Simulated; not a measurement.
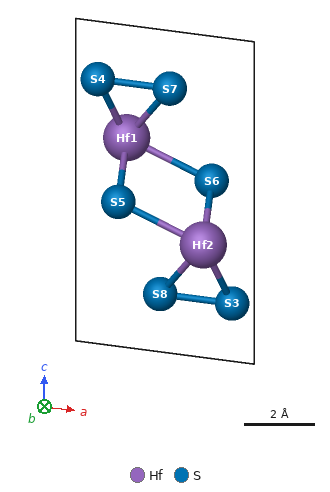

Fig. 1: The input geometry (ball-and-stick view of the cell of the calculation, along the b axis; atoms are numbered from 1 in the order of the input). Near neighbours in the crystal (not all of them lie inside the picture): Hf has 8 S at 2.59 to 2.73 Å; S has 2 Hf at 2.60 Å and 1 S at 2.08 Å; S has 4 Hf at 2.59 to 2.73 Å.

## Single-point calculation of HfS3

HfS3 (P2₁/m, 8 atoms in the cell), computed with DFT, r2SCAN, plane waves, PAW, no spin polarisation.

The structure derives from a Materials Project entry. Figures and captions count atoms from 1; the log counts them from 0 in places.

### Input
```yaml
crystal:
  lattice:
    - [5.1425387725, 0.0, 0.0033734072]
    - [0.0, 3.6087175779, 0.0]
    - [-1.2019124241, 0.0, 9.14730688]
  atoms:
    - { symbol: Hf, position: [0.2850354236, 0.75, 0.6507887371] }
    - { symbol: Hf, position: [0.7149645764, 0.25, 0.3492112629] }
    - { symbol: S, position: [0.877042757, 0.75, 0.1792136344] }
    - { symbol: S, position: [0.122957243, 0.25, 0.8207863656] }
    - { symbol: S, position: [0.2379595481, 0.25, 0.4483635879] }
    - { symbol: S, position: [0.7620404519, 0.75, 0.5516364121] }
    - { symbol: S, position: [0.5268637682, 0.25, 0.8205554865] }
    - { symbol: S, position: [0.4731362318, 0.75, 0.1794445135] }
kpoints:
  mp_grid: { grid: [6, 8, 4] }
hamiltonian:
  xc: r2scan
scf:
  occupations: { method: gaussian, width: 0.02 }
output:
  forces: true
  eigenvalues: true
  stress: true
```

Launched with:
```bash
dft run input.yaml --threads 1 --pin off --max-ram 3072MiB --backend cpu --events-out ev --progress --plain --runs-dir out
```

### Output
```
Engine: dft, aarch64-unknown-linux-gnu
Pseudopotentials: kind: paw
Pseudopotential: Hf, paw, valence charge 26, recommended cutoff 500 eV (meta_gga), Hf.paw
Pseudopotential: S, paw, valence charge 6, recommended cutoff 500 eV (meta_gga), S.paw
Functional definition: r2SCAN
  parameter k0 = 0.174
  parameter k1 = 0.065
  parameter a1 = 4.9479
  exchange = r2scan_x(k0 = k0, k1 = k1, a1 = a1)
  correlation = r2scan_c
Crystal: 8 atoms, lattice volume = 169.770 Å³
Basis set: ecut = 500 eV, 4329 PW (Γ), exchange–correlation on 160×108×288 points (64 copies of the dense FFT grid, shifted against one another)
Bands: 53, of which v1, the nominal top of the filled ones, is band 44 counted from 1 (43 counted from 0)
Symmetry: 4 space group operations
Space group: P21/m (ITA 11), of the structure as read, at distance tolerance 5.5e-5 Å
k-points: 70 of 192
Non-local potential: Hf, projectors of the file, l = 0: 3, l = 1: 2, l = 2: 2, l = 3: 3
Non-local potential: S, projectors of the file, l = 0: 2, l = 1: 2, l = 2: 2
PAW form: soft (Blöchl's): semilocal exchange-correlation on the pseudo side does not see the compensation charge
PAW frozen core: Hf, regenerated for the run's functional (the file was generated under x = pbe(κ = 0.804, μ = 0.2195149727645171), c = pbe(β = 0.06672455060314922))
PAW frozen core: S, regenerated for the run's functional (the file was generated under x = pbe(κ = 0.804, μ = 0.2195149727645171), c = pbe(β = 0.06672455060314922))
PAW one-centre angular grid: Hf, 974 points (default); XC on 160 Gauss nodes
PAW one-centre angular grid: S, 302 points (default); XC on 160 Gauss nodes
Initial density: superposition of atomic densities (neutral atoms: chi_scale 0, normalization atom), corrected by the library's trained network
Initial wavefunctions: pseudopotential atomic-orbital guess
Functional: x = r2scan, c = r2scan; τ floored in thin density (d = 2e-4 eV/Å³)
SCF iter   1: F=—  HF=-36911.885513 eV  |F-HF|=—  |Δ(HF+E_count)|=         —  Δρ=6.91e-3  dr2=6.05e-2  dr2_τ=1.63e-1  ethr=1.77e-3  ⟨swp⟩=6.1  Hψ=14723  notcnv=0
preconditioner: auto → Resta (q_TF=auto, 2.445 Å⁻¹)  ε∞=4.9  [insulator: Δε(μ)=1.448 eV  Ē_g=12.189 eV  σ=0.020 eV  W_gap=1.00  n_scr=40 (ndim 8)  ℏωp=24.2 eV  f_vac=0.073  D(μ)=0.00/eV (n_scr^D=0)  ε∞_Penn≈4.9]
SCF iter   2: F=—  HF=-36911.992933 eV  |F-HF|=—  |Δ(HF+E_count)|=   1.07e-1  Δρ=4.16e-3  dr2=3.13e-2  dr2_τ=2.22e-3  ethr=6.88e-5  ⟨swp⟩=2.8  Hψ=7946  notcnv=0  defer=230
SCF iter   3: F=—  HF=-36911.990580 eV  |F-HF|=—  |Δ(HF+E_count)|=   2.35e-3  Δρ=2.50e-3  dr2=7.39e-3  dr2_τ=6.73e-4  ethr=3.56e-5  ⟨swp⟩=2.8  Hψ=6357  notcnv=0  defer=160
automatic band count: iteration 3 solves 52 bands in place of 53: the levels show a gap, and the empty bands left out lie too high to hold charge; the band table lists the bands solved (type scf.n_extra_bands for more)
SCF iter   4: F=—  HF=-36911.992747 eV  |F-HF|=—  |Δ(HF+E_count)|=   2.17e-3  Δρ=1.01e-3  dr2=1.43e-3  dr2_τ=6.28e-5  ethr=8.40e-6  ⟨swp⟩=3.0  Hψ=6795  notcnv=0  defer=160
SCF iter   5: F=—  HF=-36911.993052 eV  |F-HF|=—  |Δ(HF+E_count)|=   3.05e-4  Δρ=1.83e-4  dr2=5.18e-5  dr2_τ=2.43e-6  ethr=1.63e-6  ⟨swp⟩=2.0  Hψ=4603  notcnv=0  defer=160
SCF iter   6: F=—  HF=-36911.993166 eV  |F-HF|=—  |Δ(HF+E_count)|=   1.14e-4  Δρ=3.04e-5  dr2=2.37e-6  dr2_τ=1.20e-7  ethr=5.88e-8  ⟨swp⟩=2.0  Hψ=6560  notcnv=0  defer=160
SCF iter   7: F=—  HF=-36911.993166 eV  |F-HF|=—  |Δ(HF+E_count)|=   2.50e-7  Δρ=1.08e-5  dr2=4.05e-7  dr2_τ=3.62e-8  ethr=2.70e-9  ⟨swp⟩=2.0  Hψ=6472  notcnv=0  defer=160
SCF iter   8: F=-36911.993166 eV  HF=-36911.993166 eV  |F-HF|=3.49e-10  |Δ(HF+E_count)|=   9.01e-9  Δρ=2.63e-6  dr2=1.65e-8  dr2_τ=3.50e-9  ethr=1.14e-10  ⟨swp⟩=9.0  Hψ=15704  notcnv=0
SCF 1 converged in 8 iterations: F = -36911.993166 eV  dr2 = 1.65e-8
  greatest PAW one-centre occupation: 0.998 electrons in one spin orbital (limit 2), on the Hf atom at site 1 (counted from 0), in its partial waves of l = 3
SCF converged after 8 iterations
Free energy (F): -36911.993166 eV
Harris-Foulkes:  -36911.993166 eV  (|F-HF|=3.49e-10)
Internal energy: -36911.993166 eV  (E = F + TS)
E sigma→0 (E₀):  -36911.993166 eV
Fermi energy:    9.089369 eV
--- Per-component energies (eV) ---
  E_band       = -472.409428
  E_kinetic    = 1483.192889
  E_local      = -18292.152551  (includes V_loc(G=0)·N_el)
  E_nonlocal   = -2326.793215
  E_hartree    = 8470.421268
  E_xc         = -1117.076994
  E_vxc        = -1153.034766  (∫ρ·V_xc dr)
  E_paw        = -17557.642849  (= ΣΔE_a)
  E_vpaw       = 2820.385883  (= ΣTr[D̂ρ^β])
  E_aug_tail   = 0.000004  (compensation charges beyond the density's cutoff)
  E_vtau       = 55.148733  (kinetic-family band-sum trace: ∫τ·v_τ [+ j·A + Jᵃ·Aᵃ] dr)
  E_ewald      = -7571.926161
  E_core_change = -0.015557  (= ΣΔE_core)
  E_smearing   = -0.000000  (= −TS)
  E_closure    = -0.000000  (closes the sum)
  Σ components = -36911.993166   (vs F -36911.993166, Δ=0.00e0)
--- Forces (eV/Å), atoms counted from 1 ---
  atom   1  Hf    -0.00128111     0.00000000    -0.00187980
  atom   2  Hf     0.00128111    -0.00000000     0.00187980
  atom   3  S     -0.00142991     0.00000000    -0.00037714
  atom   4  S      0.00142991    -0.00000000     0.00037714
  atom   5  S      0.00017619     0.00000000    -0.00388007
  atom   6  S     -0.00017619     0.00000000     0.00388007
  atom   7  S     -0.00112518     0.00000000     0.00141927
  atom   8  S      0.00112518    -0.00000000    -0.00141927
  max |Σ_I F_I| component: 4.34e-19 eV/Å
--- Stress (GPa, compression-positive) ---
       -0.025999       0.000000       0.001307
        0.000000       0.023937       0.000000
        0.001307       0.000000      -0.001594
  P = ⅓ Tr σ = -0.0012 GPa (-0.012 kbar)
--- Band table (eV; the first three rows and the last of 70) ---
  k-point 0: bands = ["-55.1117", "-55.1110", "-23.2018", "-23.1746", "-23.0842", "-23.0771", "-23.0315", "-23.0131", "-7.4045", "-7.1610", "-4.8613", "-3.8033", "-3.5708", "-3.5689", "-3.5593", "-3.5448", "-3.5382", "-3.5349", "-3.5315", "-3.5313", "-3.5281", "-3.5243", "-3.5176", "-3.4986", "-3.4971", "-3.2312", "-2.0897", "-2.0728", "2.4604", "2.7613", "3.3849", "3.7409", "3.9064", "4.7319", "4.8527", "5.9112", "6.2399", "7.2534", "7.7283", "7.9260", "7.9673", "8.0896", "8.1850", "8.3507", "9.8992", "10.5419", "12.4433", "12.5098", "12.9114", "13.1009", "13.2074", "13.3441"]
  k-point 1: bands = ["-55.1117", "-55.1110", "-23.2017", "-23.1747", "-23.0842", "-23.0771", "-23.0315", "-23.0131", "-7.3719", "-7.1999", "-4.8518", "-3.8034", "-3.5708", "-3.5689", "-3.5599", "-3.5428", "-3.5383", "-3.5349", "-3.5315", "-3.5313", "-3.5281", "-3.5243", "-3.5174", "-3.4986", "-3.4971", "-3.2316", "-2.0913", "-2.0712", "2.5014", "2.7690", "3.0443", "3.7434", "4.2858", "4.7395", "4.8396", "5.9681", "6.2573", "7.0711", "7.6654", "7.9713", "7.9940", "8.0850", "8.1646", "8.3324", "9.8574", "10.5937", "12.4328", "12.5172", "12.9277", "13.0432", "13.2432", "13.2706"]
  k-point 2: bands = ["-55.1117", "-55.1110", "-23.2017", "-23.1747", "-23.0842", "-23.0771", "-23.0315", "-23.0131", "-7.2963", "-7.2817", "-4.8423", "-3.8035", "-3.5707", "-3.5689", "-3.5605", "-3.5409", "-3.5384", "-3.5348", "-3.5314", "-3.5314", "-3.5281", "-3.5243", "-3.5172", "-3.4986", "-3.4971", "-3.2319", "-2.0927", "-2.0698", "2.6174", "2.7078", "2.8252", "3.7436", "4.5444", "4.7496", "4.8241", "6.0797", "6.2749", "6.8165", "7.6514", "7.9765", "8.0202", "8.0777", "8.1456", "8.3199", "9.8280", "10.6318", "12.4227", "12.5244", "12.9646", "12.9898", "13.2146", "13.2598"]
  k-point 69: bands = ["-55.1075", "-55.1075", "-23.2404", "-23.2404", "-23.1553", "-23.1553", "-23.0100", "-23.0100", "-6.7231", "-6.7231", "-3.9161", "-3.9161", "-3.5933", "-3.5933", "-3.5654", "-3.5654", "-3.5479", "-3.5479", "-3.5296", "-3.5296", "-3.5186", "-3.5186", "-3.5051", "-3.5051", "-3.3797", "-3.3797", "-2.6027", "-2.6027", "2.7760", "2.7760", "4.3568", "4.3568", "4.9551", "4.9551", "5.0115", "5.0115", "5.4063", "5.4063", "6.4300", "6.4300", "6.7694", "6.7694", "7.2892", "7.2892", "10.5082", "10.5082", "12.3354", "12.3354", "12.7274", "12.7274", "13.2707", "13.2707"]
```

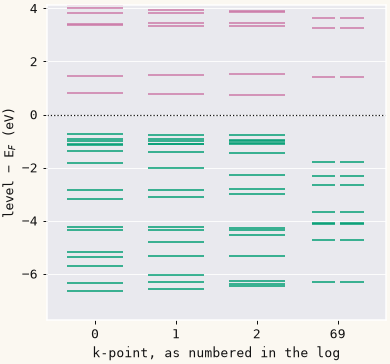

Fig. 2: Kohn–Sham levels near the Fermi level (dotted) at the few k-points that the log prints; levels within 0.02 eV of each other stand side by side. Among these points the highest filled and lowest empty levels are 1.48 eV apart, which is the gap on the mesh.

### Summary

| quantity | value |
| --- | --- |
| outcome | converged |
| space group (tolerance 0.01 Å) | P2₁/m (11) |
| electrons treated | 88 |
| free energy | −36911.9932 eV |
| Fermi energy | 9.089 eV |
| gap on the k-point mesh | 1.48 eV |
| pressure | 0.00 GPa |
| largest force (length of the vector) | 0.004 eV/Å |
| hardware | 1 thread of Arm Neoverse V1, 24 GiB of memory available, shared host |
| wall time | 78 s |
| peak memory | 1 GiB |

### Remarks

Settings chosen away from the usual ones: basis.ecutwfc removed. Spin–orbit coupling is left out, which matters for Hf.
